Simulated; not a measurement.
# HfSeS (model structure): convergence and level of theory in optics

Aim: to see which settings the spectrum of HfSeS (model structure) depends on, and what each costs. The structure is a model built here, which may or may not match a known phase.

Main program and level: unnamed code; DFT, PBE, plane-wave PAW, default files, scalar-relativistic, independent-particle optical response without local fields.

## 1. Set-up

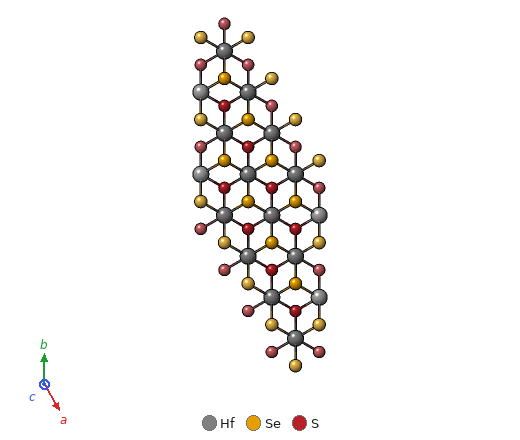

The cell as given, from above (hafnium grey, selenium orange, sulfur red). 3×2×1 cells are drawn. Some periodic images of atoms are drawn too.

The cell holds 3 atoms: 1 Hf, 1 Se and 1 S. Its edges and angles: a = 3.750 Å, b = 6.495 Å, c = 29.795 Å, α = 90.0°, β = 90.0°, γ = 150.0°. All Zr replaced by Hf in a single layer of ZrSeS. Vacuum lies along c. The height across the vacuum is the one that the program set for its solve, not the one typed.

## 2. Relaxation

Spectra hang on bond lengths, so the cell is first brought to its minimum.

This step: DFT, PBE, plane-wave PAW, default files, scalar-relativistic, relaxation.

Contents of input.yaml:

```yaml
crystal:
  lattice:
    - [3.75002383, 0.0, 0.0]
    - [-5.62503575, 3.2476159, 0.0]
    - [0.0, 0.0, 18.99728789]
  atoms:
    - { symbol: Hf, position: [0.0, 0.0, 0.49384164] }
    - { symbol: Se, position: [0.0, 0.66666667, 0.57888726] }
    - { symbol: S, position: [0.0, 0.33333333, 0.42111274] }
  periodic: [true, true, false]
kpoints:
  mp_grid: { grid: [14, 14, 1] }
scf:
  occupations: { method: fermi_dirac, width: 0.05 }
hamiltonian:
  xc: pbe
  pseudopotentials: { kind: paw }
output:
  forces: true
  stress: true
relax:
  f_tol: 0.02
  max_steps: 50
  cell: {}
```

The run is started by

```
$ dft run input.yaml --threads 4 --pin off --max-ram 8192MiB --backend cpu --events-out ev --progress --plain --runs-dir out
```

Numbers of over 12 decimals in the logs are rounded to 6 here.

Output:

```text
[...]
F+E_penalty+E_count = -22096.87037435 eV   max|allowed force component| = 2.570e-4 eV/Å   (the final SCF, on the basis selected at the relaxed cell)
  cell:  # Å, volume = 355.3886 Å³
    - [3.711230, 2.8568884867358685e-9, 0]
    - [-5.566845, 3.214019, 0]
    - [0, 0, 29.794576]
  atoms:
    - { symbol: Hf, position: [0, 0, 0.314844] }
    - { symbol: Se, position: [2.220446049250313e-16, 0.666667, 0.369472] }
    - { symbol: S, position: [5.551115123125783e-17, 0.333333, 0.268170] }
[key lines of the parts left out:]
SCF converged after 7 iterations
Free energy (F): -22096.870374 eV
Fermi energy:    -5.411186 eV
P = ½ c Tr σ = -0.0026 N/m
```

Run time: 21 s. Hardware: 4 threads of AMD EPYC 7R13 (Zen 3), shared host; peak memory 0.89 GiB; 79 s of CPU time.

With the open boundary the program solves in a cell lengthened to 29.8 Å along the normal; volumes below are of that cell.

The steps of the relaxation:

```csv
step,energy less that of the first step (eV),largest force component (eV/Å),volume (Å³)
1,0.0000,0.0925,362.86
2,-0.0075,0.0662,355.72
3,-0.0073,0.0867,354.50
4,-0.0078,0.0003,355.39
5*,-0.0076,0.0003,355.39
```

Relaxation steps marked * repeat the geometry before them on a plane-wave basis chosen anew for their cell, so energy and pressure can jump there. Relaxation step 3 was tried and not accepted.

The run keeps the 6 symmetry operations that it works with, so distortions that break them were not tested.

```csv
cell as run,before,after,change
a (Å),3.750,3.711,-1.0 %
b (Å),6.495,6.428,-1.0 %
```

The atoms that moved most (Å, along periodic axes as changes of fractional coordinates times the final cell, across vacuum about the mean position):

```csv
atom,dx,dy,dz,length
Se2,0.000,0.000,0.011,0.011
S3,0.000,0.000,-0.010,0.010
```

Final coordinates:

```cif
data_structure
_symmetry_space_group_name_H-M 'P 1'
_symmetry_Int_Tables_number 1
_cell_length_a 3.7112
_cell_length_b 6.4280
_cell_length_c 29.7946
_cell_angle_alpha 90.000
_cell_angle_beta 90.000
_cell_angle_gamma 150.000
_cell_volume 355.39
loop_
_atom_site_label
_atom_site_type_symbol
_atom_site_fract_x
_atom_site_fract_y
_atom_site_fract_z
_atom_site_occupancy
Hf1 Hf 0.00000 0.00000 0.31484 1
Se2 Se 0.00000 0.66667 0.36947 1
S3 S 0.00000 0.33333 0.26817 1
```

The relaxation ends with a largest force component of 2.6e-4 eV/Å.

## 3. Spectrum

With the density converged, the vertical transitions are summed over the zone.

This step: DFT, PBE, plane-wave PAW, default files, scalar-relativistic, independent-particle optical response without local fields.

Contents of input.yaml:

```yaml
crystal:
  lattice:
    - [3.7112297836, 2.9e-09, 0.0]
    - [-5.5668446779, 3.2140192676, 0.0]
    - [0.0, 0.0, 29.7945759563]
  atoms:
    - { symbol: Hf, position: [0.0, 0.0, 0.3148443098] }
    - { symbol: Se, position: [0.0, 0.6666666667, 0.3694720829] }
    - { symbol: S, position: [0.0, 0.3333333333, 0.2681703867] }
  periodic: [true, true, false]
kpoints:
  mp_grid: { grid: [14, 14, 1] }
scf:
  occupations: { method: fixed }
hamiltonian:
  xc: pbe
  pseudopotentials: { kind: paw }
output:
  optics:
    e_range: [0, 20]
    de: 0.05
    sigma: 0.1
    nscf_kmesh: { grid: [27, 27, 1] }
    bands: { spectra_wanted_up_to: 20 }
```

Output:

```text
[...]
Crystal: 3 atoms, lattice volume = 355.389 Å³
Basis set: ecut = 420 eV, 6987 PW (Γ)
Bands: 29, of which v1, the nominal top of the filled ones, is band 24 counted from 1 (23 counted from 0)
[...]
k-points: 24 of 196 (time reversal used)
[...]
SCF 1 converged in 11 iterations: F = -22096.870417 eV  dr2 = 6.03e-12
[...]
SCF converged after 11 iterations
Free energy (F): -22096.870417 eV
[...]
Fermi energy:    -5.801105 eV
[...]
(head of the table of spectra)
# eps_inf(xx yy zz) = 3.400860 3.400860 2.225532
# eps_inf_bands = all
# eps_inf_summed_bands(xx yy zz) = 3.393094 3.393094 2.217807
# eps_inf_completed(xx yy zz) = 3.400860 3.400860 2.225532
# k_sum = mesh_cells
# eps2_relative_error = 0.0005
# eps_inf_relative_error = 0.0040
# f_sum_n_eff(xx yy zz) = 23.353864 23.353864 23.359799 of n_electrons = 48.000000
# f_sum_n_eff_momentum_only(xx yy zz) = 22.972539 22.972539 22.986625
# n_bands = 123
# n_bands_set_by = photon_energy
# valid_up_to_ev = 26.924996
# evaluated_top_ev = 93.750000
# all_electron_strengths = true
# band_completion = completed
# lanczos_steps = 4
# wanted_up_to_ev = 20.000000
# change_inside_cells = 0.0001 (estimated)
```

Run time: 2.8 min. Hardware: 4 threads; peak memory 3 GiB.

Read-outs, printed or worked out from the files:

* static polarisability along x: 5.692 Å
* onset (0.5 % absorbance, or the direct gap if higher): 1.626 eV
* strongest absorbance peak: 2.132 eV
* peak absorbance: 21.48 %
* least direct gap on the mesh: 1.626 eV
* bands summed: 123
* spectra valid up to: 26.92 eV
* program's estimate of the k-sum error in Im epsilon: 0.05 %
* electrons in the f-sum: 23.35

The absorbance of the free sheet, E ∥ x or y has structure finer than the step of the table below, so its rows give means over 1 eV, whole bins alone (the curve runs from 0 to 20 eV). Peaks (eV: height): 2.1: 21.3, 5.1: 17.0, 6.2: 17.9, 6.6: 15.7, 12.1: 8.57.

Table of absorbance of the free sheet, E ∥ x or y by photon energy; means over each step:

```csv
photon energy (eV),"absorbance of the free sheet, E ∥ x or y (%)"
1,0.00424
2,10.3
3,4.33
4,4.91
5,11.5
6,14.5
7,12.6
8,10.3
9,9.72
10,8.50
11,6.34
12,7.72
13,7.11
14,5.76
15,4.81
16,3.89
17,2.77
18,2.11
19,1.60
```

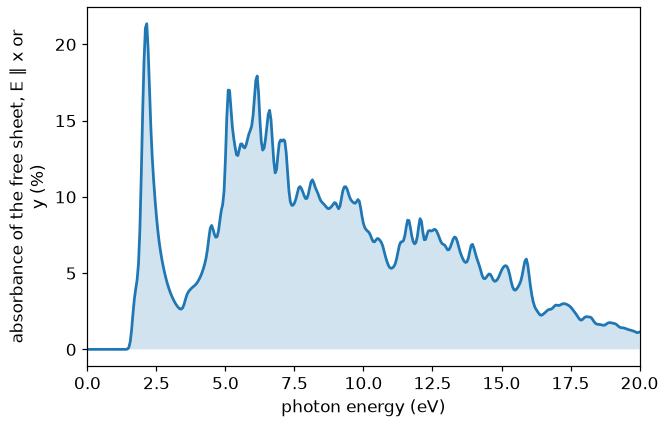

Absorbance of the free sheet, E ∥ x or y against photon energy.

## 4. Functional PBEsol

The cell stays as it is, so only the potential changes with the functional.

This step: DFT, PBEsol, plane-wave PAW, default files, scalar-relativistic, independent-particle optical response without local fields.

Edit input.yaml of step 3 so:

```diff
@@ -15,3 +15,3 @@
 hamiltonian:
-  xc: pbe
+  xc: pbesol
   pseudopotentials: { kind: paw }
```

Output:

```text
[...]
Crystal: 3 atoms, lattice volume = 355.389 Å³
Basis set: ecut = 420 eV, 6987 PW (Γ)
Bands: 29, of which v1, the nominal top of the filled ones, is band 24 counted from 1 (23 counted from 0)
[...]
k-points: 24 of 196 (time reversal used)
[...]
SCF 1 converged in 13 iterations: F = -21911.421406 eV  dr2 = 1.29e-12
[...]
SCF converged after 13 iterations
Free energy (F): -21911.421406 eV
[...]
Fermi energy:    -5.817796 eV
[...]
(head of the table of spectra)
# eps_inf(xx yy zz) = 3.531527 3.531527 2.242062
# eps_inf_bands = all
# eps_inf_summed_bands(xx yy zz) = 3.523713 3.523713 2.234293
# eps_inf_completed(xx yy zz) = 3.531527 3.531527 2.242062
# k_sum = mesh_cells
# eps2_relative_error = 0.0006
# eps_inf_relative_error = 0.0040
# f_sum_n_eff(xx yy zz) = 23.335441 23.335441 23.343686 of n_electrons = 48.000000
# f_sum_n_eff_momentum_only(xx yy zz) = 22.976237 22.976237 22.990200
# n_bands = 122
# n_bands_set_by = photon_energy
# valid_up_to_ev = 26.744672
# evaluated_top_ev = 93.500000
# all_electron_strengths = true
# band_completion = completed
# lanczos_steps = 4
# wanted_up_to_ev = 20.000000
# change_inside_cells = 0.0001 (estimated)
```

It took 2.8 min on 4 threads; peak memory 3 GiB; 11 min of CPU time.

Read-outs, printed or worked out from the files:

| Item | Value |
| --- | --- |
| static polarisability along x | 6.002 Å |
| onset (0.5 % absorbance, or the direct gap if higher) | 1.561 eV |
| strongest absorbance peak | 2.074 eV |
| peak absorbance | 21.74 % |
| least direct gap on the mesh | 1.561 eV |
| bands summed | 122 |
| spectra valid up to | 26.74 eV |
| program's estimate of the k-sum error in Im epsilon | 0.06 % |
| electrons in the f-sum | 23.34 |

The absorbance of the free sheet has structure finer than the step of the table below, so its rows give means over 1 eV, whole bins alone (the curve runs from 0 to 20 eV). Peaks (eV: height): base run 2.1: 21.3, 5.1: 17.0, 6.2: 17.9, 6.6: 15.7, 12.1: 8.57; functional PBEsol 2.0: 21.5, 5.1: 17.0, 6.1: 17.8, 12.0: 8.60.

The runs together. Absorbance of the free sheet against photon energy; means over each step:

```csv
photon energy (eV),base run (%),functional PBEsol (%)
1,0.00424,0.0289
2,10.3,11.0
3,4.33,4.06
4,4.91,5.24
5,11.5,11.7
6,14.5,14.6
7,12.6,12.6
8,10.3,10.5
9,9.72,9.69
10,8.50,8.22
11,6.34,6.35
12,7.72,7.60
13,7.11,6.94
14,5.76,5.61
15,4.81,4.76
16,3.89,3.70
17,2.77,2.73
18,2.11,2.04
19,1.60,1.58
```

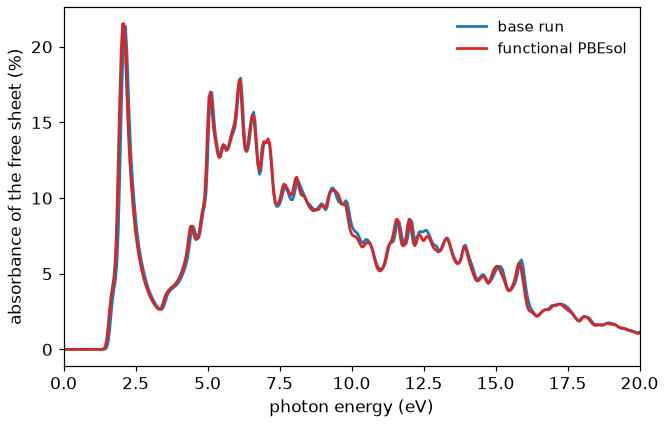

Absorbance of the free sheet against photon energy.

The static polarisability goes from 5.69 to 6.00 Å, the least direct gap goes from 1.63 to 1.56 eV, the onset goes from 1.63 to 1.56 eV and the strongest peak goes from 2.13 to 2.07 eV, at about the same cost.

## 5. Another setting tried

In this try the input is made faulty on purpose, to show what that does.

This step: DFT, PBE, plane-wave PAW, default files, scalar-relativistic, independent-particle optical response without local fields.

Edit input.yaml of step 4 so:

```diff
@@ -14,4 +14,5 @@
   occupations: { method: fixed }
+  max_iter: 60
 hamiltonian:
-  xc: pbesol
+  xc: pbe
   pseudopotentials: { kind: paw }
@@ -24 +25,2 @@
     bands: { spectra_wanted_up_to: 20 }
+    scheme: lorentzian
```

Output:

```text
Error: YAML parse error: error: line 26 column 5: unknown variant `lorentzian`, expected one of fermi_dirac, gaussian, methfessel_paxton
  --> <input>:26:5
   |
24 |     nscf_kmesh: { grid: [27, 27, 1] }
25 |     bands: { spectra_wanted_up_to: 20 }
26 |     scheme: lorentzian
   |     ^ unknown variant `lorentzian`, expected one of fermi_dirac, gaussian, methfessel_paxton
```

Run time: 0.03 s. Hardware: 4 threads; peak memory 0.032 GiB.

The run ended with an error.

The program's message: “Error: YAML parse error: error: line 26 column 5: unknown variant `lorentzian`, expected one of fermi_dirac, gaussian, methfessel_paxton”

The change that led to it: output.optics.scheme = "lorentzian".

The base run's input doesn't have this fault.

## 6. Second-order susceptibility

The static χ(2) follows from first-order wave functions by the 2n+1 theorem, local fields included.

This step: DFT, PBE, plane-wave PAW, default files, scalar-relativistic, static second-order response by perturbation theory.

input.yaml, the sections that differ from step 5:

```yaml
scf:
  occupations: { method: fixed }
dielectric:
  raman: true
# crystal, kpoints, hamiltonian: as in step 5
# output: removed
```

Output:

```text
Engine: dft, x86_64-unknown-linux-gnu
Pseudopotentials: kind: paw
Pseudopotential: Hf, paw, valence charge 26, recommended cutoff 420 eV (normal), Hf.paw
Pseudopotential: Se, paw, valence charge 16, recommended cutoff 420 eV (normal), Se.paw
Pseudopotential: S, paw, valence charge 6, recommended cutoff 420 eV (normal), S.paw
Functional definition: PBE
  parameter kappa = 0.804
  parameter beta = 0.066725
  exchange = pbe_x(kappa = kappa, mu = beta*pi^2/3)
  correlation = pbe_c(beta = beta)
Crystal: 3 atoms, lattice volume = 355.389 Å³
Basis set: ecut = 420 eV, 6987 PW (Γ), exchange–correlation on 50×150×400 points (8 copies of the dense FFT grid, shifted against one another)
Bands: 29, of which v1, the nominal top of the filled ones, is band 24 counted from 1 (23 counted from 0)
Symmetry: 6 space group operations
k-points: 57 of 196 (irreducible under 2 space group operations, time reversal used)
Non-local potential: Hf, projectors of the file, l = 0: 3, l = 1: 2, l = 2: 2, l = 3: 3
Non-local potential: Se, projectors of the file, l = 0: 2, l = 1: 2, l = 2: 3, l = 3: 1
Non-local potential: S, projectors of the file, l = 0: 2, l = 1: 2, l = 2: 2
PAW form: soft (Blöchl's): semilocal exchange-correlation on the pseudo side does not see the compensation charge
PAW one-centre angular grid: Hf, 590 points (default); XC on 64 Gauss nodes
PAW one-centre angular grid: Se, 590 points (default); XC on 64 Gauss nodes
PAW one-centre angular grid: S, 110 points (default); XC on 64 Gauss nodes
Initial density: superposition of atomic densities (neutral atoms: chi_scale 0, normalization atom), corrected by the library's trained network
Initial wavefunctions: pseudopotential atomic-orbital guess
Functional: x = pbe(κ = 0.804, μ = 0.219515), c = pbe(β = 0.066725)
SCF iter   1: F=—  HF=-22096.869418 eV  |F-HF|=—  |Δ(HF+E_count)|=         —  Δρ=9.57e-4  dr2=2.47e-2  ethr=1.77e-3  ⟨swp⟩=6.8  Hψ=7434  notcnv=0  defer=160
preconditioner: auto → Resta (q_TF=auto, 1.954 Å⁻¹)  ε∞=1.8  [insulator: Δε(μ)=0.855 eV  Ē_g=12.008 eV  n_scr=18 (ndim 8)  ℏωp=10.8 eV  f_vac=0.781  ε∞_Penn≈1.8  vacuum switching on, ρ_ref=1.0e-2 e/Å³]
SCF iter   2: F=—  HF=-22096.876380 eV  |F-HF|=—  |Δ(HF+E_count)|=   6.96e-3  Δρ=1.35e-3  dr2=6.02e-2  ethr=5.15e-5  ⟨swp⟩=4.5  Hψ=4446  notcnv=0  defer=171
SCF iter   3: F=—  HF=-22096.869937 eV  |F-HF|=—  |Δ(HF+E_count)|=   6.44e-3  Δρ=3.10e-4  dr2=3.61e-4  ethr=5.15e-5  ⟨swp⟩=3.7  Hψ=2322  notcnv=0  defer=171
SCF iter   4: F=—  HF=-22096.870456 eV  |F-HF|=—  |Δ(HF+E_count)|=   5.19e-4  Δρ=1.00e-4  dr2=3.58e-5  ethr=7.52e-7  ⟨swp⟩=4.0  Hψ=4202  notcnv=0  defer=171
SCF iter   5: F=—  HF=-22096.870495 eV  |F-HF|=—  |Δ(HF+E_count)|=   3.87e-5  Δρ=3.82e-5  dr2=8.29e-6  ethr=7.46e-8  ⟨swp⟩=2.7  Hψ=3294  notcnv=0  defer=171
SCF iter   6: F=—  HF=-22096.870498 eV  |F-HF|=—  |Δ(HF+E_count)|=   3.30e-6  Δρ=1.79e-5  dr2=2.56e-6  ethr=1.73e-8  ⟨swp⟩=3.6  Hψ=3913  notcnv=0  defer=168
SCF iter   7: F=—  HF=-22096.870373 eV  |F-HF|=—  |Δ(HF+E_count)|=   1.25e-4  Δρ=6.75e-6  dr2=2.12e-7  ethr=5.34e-9  ⟨swp⟩=2.1  Hψ=2129  notcnv=0  defer=163
SCF iter   8: F=—  HF=-22096.870373 eV  |F-HF|=—  |Δ(HF+E_count)|=   1.05e-7  Δρ=2.55e-6  dr2=3.90e-8  ethr=4.42e-10  ⟨swp⟩=3.0  Hψ=3383  notcnv=0  defer=161
SCF iter   9: F=—  HF=-22096.870373 eV  |F-HF|=—  |Δ(HF+E_count)|=   2.54e-8  Δρ=6.01e-7  dr2=1.28e-9  ethr=8.12e-11  ⟨swp⟩=3.0  Hψ=2693  notcnv=0  defer=161
SCF iter  10: F=-22096.870373 eV  HF=-22096.870373 eV  |F-HF|=1.24e-9  |Δ(HF+E_count)|=   1.02e-8  Δρ=1.58e-7  dr2=5.93e-11  ethr=1.00e-12  ⟨swp⟩=16.9  Hψ=10533  notcnv=0
SCF 1 converged in 10 iterations: F = -22096.870373 eV  dr2 = 5.93e-11
[...]
NSCF: frozen V_eff on 1 k-points
DFPT response loops at Γ: preconditioner auto → none (the input reference at scf.mixing.eps_inf says where Resta's filter doesn't serve); β = 0.50; Broyden in place of MSR1
── the response to a field inside a basis, on 26×16×2 k-points: an SCF that follows is theirs, and a resumed run solves both again ──
Bands: 25, of which v1, the nominal top of the filled ones, is band 24 counted from 1 (23 counted from 0)
k-points: 416
[...]
Eigensolver: Dense (416 Hₖ)
[...]
SCF 1 converged in 8 iterations: F = -22096.860876 eV  dr2 = 8.23e-12
DFPT response loops at Γ: mixed as the last ones told, above
DFPT response loops at Γ: mixed as the last ones told, above
```

It took 25 min on 4 threads; peak memory 5.5 GiB.

The column dr2 measures how far the density is from self-consistency, as an energy; F and HF (Harris–Foulkes) agree once it is small.

The run was cut off at the time limit after its SCF cycle had converged; no result of it is taken.

## 7. Uniaxial strain, x -4.0 %

Deforming the cell changes overlaps and with them gaps and oscillator strengths.

This step: DFT, PBE, plane-wave PAW, default files, scalar-relativistic, independent-particle optical response without local fields.

input.yaml, the sections that differ from step 6:

```yaml
crystal:
  lattice:
    - [3.5627805923, 2.9e-09, 0.0]
    - [-5.3441708908, 3.2140192676, 0.0]
    - [0.0, 0.0, 29.7945759563]
  atoms:
    - { symbol: Hf, position: [0.0, 0.0, 0.3148443098] }
    - { symbol: Se, position: [0.0, 0.6666666667, 0.3694720829] }
    - { symbol: S, position: [0.0, 0.3333333333, 0.2681703867] }
  periodic: [true, true, false]
output:
  optics:
    e_range: [0, 20]
    de: 0.05
    sigma: 0.1
    nscf_kmesh: { grid: [26, 26, 1] }
    bands: { spectra_wanted_up_to: 20 }
# kpoints, scf, hamiltonian: as in step 6
# dielectric: removed
```

Output:

```text
[...]
Crystal: 3 atoms, lattice volume = 341.173 Å³
Basis set: ecut = 420 eV, 6605 PW (Γ)
Bands: 29, of which v1, the nominal top of the filled ones, is band 24 counted from 1 (23 counted from 0)
[...]
k-points: 57 of 196 (time reversal used)
[...]
SCF 1 converged in 13 iterations: F = -22096.806838 eV  dr2 = 8.17e-13
[...]
SCF converged after 13 iterations
Free energy (F): -22096.806838 eV
[...]
Fermi energy:    -5.494134 eV
[...]
(head of the table of spectra)
# eps_inf(xx yy zz) = 3.800542 3.483402 2.270232
# eps_inf_bands = all
# eps_inf_summed_bands(xx yy zz) = 3.792542 3.475402 2.262280
# eps_inf_completed(xx yy zz) = 3.800542 3.483402 2.270232
# k_sum = mesh_cells
# eps2_relative_error = 0.0087
# eps_inf_relative_error = 0.0040
# f_sum_n_eff(xx yy zz) = 23.389387 23.391090 23.399666 of n_electrons = 48.000000
# f_sum_n_eff_momentum_only(xx yy zz) = 22.971214 22.991878 22.999875
# n_bands = 121
# n_bands_set_by = photon_energy
# valid_up_to_ev = 26.940729
# evaluated_top_ev = 94.000000
# all_electron_strengths = true
# band_completion = completed
# lanczos_steps = 4
# wanted_up_to_ev = 20.000000
# change_inside_cells = 0.0001 (estimated)
```

Wall time 6.2 min (4 threads); peak memory 5.8 GiB.

Numbers from this step:

* static polarisability along x: 6.640 Å
* onset (0.5 % absorbance, or the direct gap if higher): 1.274 eV
* strongest absorbance peak: 6.713 eV
* peak absorbance: 17.95 %
* least direct gap on the mesh: 1.274 eV
* bands summed: 121
* spectra valid up to: 26.94 eV
* program's estimate of the k-sum error in Im epsilon: 0.87 %
* electrons in the f-sum: 23.39

The atoms keep their fractional positions in the strained cell; they aren't relaxed.

The static polarisability goes from 5.69 to 6.64 Å, the least direct gap goes from 1.63 to 1.27 eV, the onset goes from 1.63 to 1.27 eV and the strongest peak, at 2.13 eV before, now lies at 6.71 eV, at 2.2 times the base run's time.

[end of part 1 of 2]

[Logs are printed without paths, hosts, clocks, repeated set-up lines and the standing remarks that a program may print on its own settings, such as how far it seeks lower states.]

[Hosts, paths, dates, database ids (printed as entryN), source tags and the programs' standing remarks are cut or masked in the printed files.]
